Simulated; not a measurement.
# Where H_i (antibonding, by C) puts its levels in the gap of SiC (P6_3mc), part 2 of 2

Aim: at which Fermi levels does H_i (antibonding, by C) in SiC (P6_3mc) change its charge? The model is a cell of 108 host atoms with 1 H put in.

Place-levels on r2SCAN runs: charge-transition levels and formation energies with image-charge correction and potential alignment at the atomic sites; PAW set soft_1.

So far. Step 3 (place-levels, r2SCAN): The host's formation energy from the elements is -0.356 eV per atom; it sets how far the chemical potentials can move.

## (3) place-levels, r2SCAN (continued)

Limit set by the element alone; other compounds of these elements are not counted. Chemical potentials from the elements' reference states: C 0.00 eV, Si -0.71 eV, H 0.00 eV. Formation energies (C-rich), with the Fermi level at the valence top and at the conduction bottom (gap 2.37 eV):

```csv
charge,at valence top (eV),at conduction bottom (eV),correction included (eV)
+1,1.15,3.52,0.19
0,3.57,3.57,-0.04
−1,5.68,3.31,0.10
```

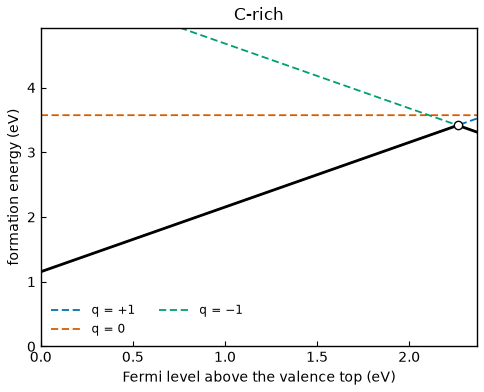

Formation energy against Fermi level; the thick line follows the lowest charge state and circles mark the transition levels.

Limit set by the element alone; other compounds of these elements are not counted. Chemical potentials from the elements' reference states: Si 0.00 eV, C -0.71 eV, H 0.00 eV. Formation energy by charge state (Si-rich; gap 2.37 eV):

```csv
charge,at valence top (eV),at conduction bottom (eV),correction included (eV)
+1,1.15,3.52,0.19
0,3.57,3.57,-0.04
−1,5.68,3.31,0.10
```

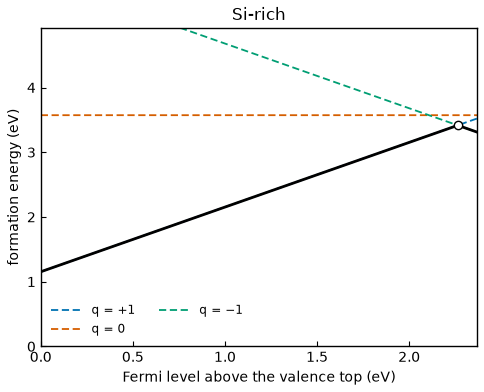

Formation energy against Fermi level; the thick line follows the lowest charge state and circles mark the transition levels.

## (4) The same at the relaxations' own k-points

The relaxations' own energies give the levels at their sampling, for comparison.

Contents of levels.relax_mesh.yaml:

```yaml
host:
  run: host.relax.run
states: [qm1.relax.run, q0_M1.relax.run, qp1.relax.run, qm1_M2.relax.run]
chemical_potentials:
  H:
    energy: -15.945394
    dataset: "<sha256 of the dataset>"
```

Command:

```
dft place-levels levels.relax_mesh.yaml -- --threads 4 --pin off --max-ram 15073MiB
```

The log of the run:

```text
[...]
formation energy of charge +1: +1.121 eV with the Fermi level at the valence edge
formation energy of charge 0: +3.547 eV with the Fermi level at the valence edge
formation energy of charge -1: +5.838 eV with the Fermi level at the valence edge
  edges by r2scan, gap 2.378 eV; the host is sampled to repeats of 16.00 Å
[... the lines on each state left out ...]
```

The job ended after 0.16 s (4 threads of Arm Neoverse V2, shared host).

Levels between neighbouring charges, in eV above the valence top:

```csv
,gap (eV),(+1/0),(0/−1)
"one point at (¼, ¼, ¼)",2.38,2.43,2.29
a 2×2×2 shifted mesh,2.37,2.42,2.11
```

Going from one point at (¼, ¼, ¼) to a 2×2×2 shifted mesh moves formation energies against the elements by up to 0.16 eV; band-filling terms, which differ between samplings, are in these energies.

## (5) Another choice

The levels are placed again with one choice changed, to see how much they rest on it.

levels.try0.yaml is levels.point.yaml with these lines changed:

```diff
-epsilon: [7.09, 7.09, 7.35]
-static_epsilon: [10.43, 10.43, 10.95]
+epsilon: 1.0001
+static_epsilon: 1.0001
```

Command:

```
dft place-levels levels.try0.yaml -- --threads 4 --pin off --max-ram 15073MiB
```

The log of the run:

```text
(+1/0) 1.705 eV above the valence edge, 0.664 eV under the conduction edge
[...]
formation energy of charge +1: +1.909 eV with the Fermi level at the valence edge
formation energy of charge 0: +3.613 eV with the Fermi level at the valence edge
formation energy of charge -1: +5.982 eV with the Fermi level at the valence edge
vertical -1 to 0: no energy, since no alignment is typed
vertical +1 to 0: no energy, since no alignment is typed
vertical -1 to 0: no energy, since no alignment is typed
  edges by r2scan, gap 2.368 eV; the host is sampled to repeats of 18.47 Å
[... the lines on each state left out ...]
```

Elapsed: 0.51 s, on 4 threads of Arm Neoverse V2, shared host.

The change: no screening of the image charge.

Levels in eV above the valence top; the changed ones are not the defect's:

```csv
,gap (eV),(+1/0),(0/−1)
changed,2.37,1.70,2.37
as set up,2.37,2.42,2.11
```

The largest shift is 0.71 eV, band-filling terms included.

## (6) Summary of results

```json
{"gap of the host": "2.37 eV (r2SCAN)", "level (plus 1/0)": "2.42 eV above the valence top, past the conduction bottom, not a change between lowest states (2.46 eV above the valence top without the band-filling term)", "level (0/minus 1)": "2.11 eV above the valence top, not a change between lowest states (2.07 eV above the valence top without the band-filling term)", "level (plus 1/minus 1)": "2.26 eV above the valence top", "lowest of the charges placed, just above the valence top (0.02 eV)": "+1", "lowest of the charges placed, just below the conduction bottom (0.02 eV)": "−1", "lowest formation energy at mid-gap of the charges run, C-rich": "2.34 eV", "lowest formation energy at mid-gap of the charges run, Si-rich": "2.34 eV", "standing of these levels": "doubtful, see below"}
```

What this shows: Of the charges placed (−1, 0 and +1), the lowest changes at 2.26 eV (+1/−1) above the valence top, in a gap of 2.37 eV. A neutral run at a charged structure lies 0.45 eV below the neutral state placed. Unless it holds a band carrier, charge 0 isn't at its lowest here, and with that energy the steps would read (+1/0) 1.97 eV and (0/−1) 2.55 eV, which can change which charges are lowest. (+1/−1) passes over charge 0, which lies 0.16 eV above the two there; a lower structure or spin state of it, if missed, would change that. Charges above +1 and below −1 were not placed, so these runs say nothing of levels that involve them. States placed: +1 at 0 μB; 0 at 1 μB; −1 at 0 μB and 2 μB. Other spin states or structures, where not listed, weren't placed. The program finds carriers beyond a band edge of the host and adds a band-filling term at charge 0 (-0.04 eV); steps to such a charge show no bound level, and a defect level inside a band would be read the same way. At charge −1 the atom put in ends up to 1.1 Å from its starting place, so the name tells the start alone and the levels can join different sites. H is taken at its element; compounds, which aren't counted here, bound the chemical potentials and would shift these formation energies. Going from one point at (¼, ¼, ¼) to a 2×2×2 shifted mesh moves formation energies against the elements by up to 0.16 eV; band-filling terms, which differ between samplings, are in these energies. The program doubts the alignment of potentials for at least one state, a sign that the cell is small. Limits: r2SCAN makes the gap too small and tends to spread out bound carriers; force components of up to 0.21 eV/Å remain in a run at the final settings.

Computed beside measured:

| quantity | measured | r2SCAN |
| --- | --- | --- |
| band gap (least gap of the host) (eV) | 3.03 | 2.37 (-0.66 eV) |

Measured values from arxiv:1806.04908 (2018).

Verdict: The band gap is off by -0.66 eV: a clear miss. Local and semilocal functionals usually give gaps below the measured ones. Zero-point and thermal motion shift the measured gap.

[Logs are printed without paths, hosts, clocks, repeated set-up lines and the standing remarks that a program may print on its own settings, such as how far it seeks lower states.]

[Hosts, paths, dates, database ids (printed as entryN), source tags and the programs' standing remarks are cut or masked in the printed files.]

[Where a table of states has a column of steps, it counts the stored structures, which are thinned; the runs took as many ionic steps or more.]

[A defect's name tells the site on which it was built; relaxed atoms can leave that site.]

[For some hosts the program warned that the k-mesh of the response run may be too coarse for force constants and the static dielectric constant; such warnings are not shown here.]
